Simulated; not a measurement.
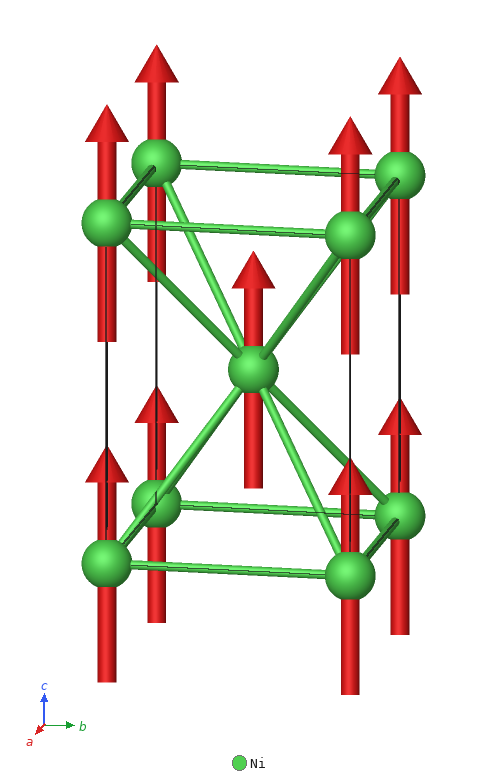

A ball-and-stick rendering, viewed slightly off an axis. Thin lines show the simulation cell, with boundary atoms drawn in all their periodic places. Arrows are the site magnetic moments above 0.25 μB; longer means larger, and red and blue are up and down (without spin-orbit coupling the axis itself is arbitrary).

This is the state reached for Ni. The numbers come from DFT, B3LYP, plane waves (420 eV) with PAW, scalar-relativistic, using a 6×6×5 mesh of k-points, Fermi-Dirac smearing of 0.1 eV, collinear spins.

> What order do the moments form, and how large are they?

Ferromagnetic (within this cell). Site moments: 2 Ni +0.9 μB. The net spin moment of the whole cell is 1.5 μB.

It goes back to a structure as deposited in the Crystallography Open Database. Earlier steps of the study may have refined or changed the cell and positions. An electronic-structure calculation with the program was run on it.

Time and hardware: the run behind this (2 atoms in its input) needed 14 s of wall time on 4 threads (processor not recorded). The program was a development build.
